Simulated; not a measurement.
System: BN.

Input file:

```
crystal:
  lattice:
    - [2.5039917043, 0.0, 0.0]
    - [-1.2519958522, 2.1685204268, 0.0]
    - [0.0, 0.0, 6.594588]
  atoms:
    - { symbol: B, position: [0.3333333333, 0.6666666667, 0.25] }
    - { symbol: B, position: [0.6666666667, 0.3333333333, 0.75] }
    - { symbol: "N", position: [0.3333333333, 0.6666666667, 0.75] }
    - { symbol: "N", position: [0.6666666667, 0.3333333333, 0.25] }
kpoints:
  mp_grid: { grid: [11, 11, 4] }
scf:
  occupations: { method: fermi_dirac, width: 0.02 }
hamiltonian:
  xc: pbesol
  pseudopotentials: { kind: paw }
output:
  forces: true
  stress: true
  eigenvalues: true
  efg: { contact_densities: true }
  write_density: true
  write_potential: true
  elf: true
  volumetric_format: npy
```

Command:

```sh
dft run input.yaml --threads 1 --pin off --max-ram 6144MiB --backend cpu --events-out ev --progress --plain --runs-dir out
```

Below, planes, directions and counts refer to the conventional cell (a = 2.50 Å, b = 2.50 Å, c = 6.59 Å, α = 90.00°, β = 90.00°, γ = 120.00°).

Space group P6₃/mmc; changed on purpose from its base cell (zz strain of -1 %, PAW files).

Level of theory: DFT, PBEsol, PAW with the program's default frozen-core files, scalar-relativistic.

### What can the converged valence pseudo-density and electron localisation function tell about the bonding?

B–N (1.45 Å): ρ at the midpoint is about 1.8 e/Å³; the ELF peaks at about 0.95 between the atoms, as expected for a shared but strongly polarised pair.

### Does the calculation give a band gap?

It is gapped, with a Kohn–Sham gap of 4.2 eV on the k-point mesh (the band edges may lie off the mesh, which would make the gap smaller).

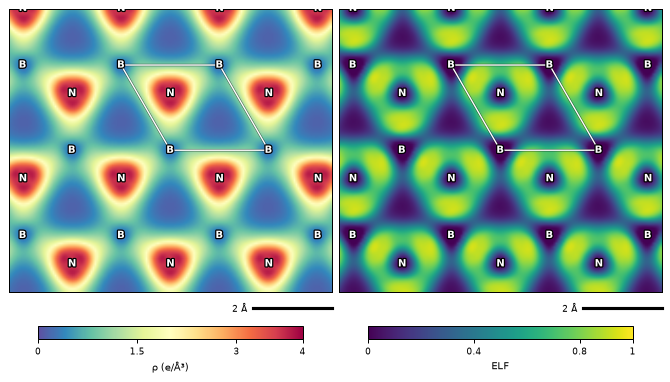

Computed valence pseudo-density and electron localisation function on the (001) plane of the conventional cell, in this order. 

The density is the valence pseudo-density of a PAW calculation; it isn't the true density close to the nuclei.

Time and hardware: the run behind this (4 atoms in its input) took 1.8 s (wall time) on one thread of Intel Xeon Platinum 8488C (Sapphire Rapids), with a peak memory of 0.37 GiB. The host was shared with other jobs. The program was a development build.
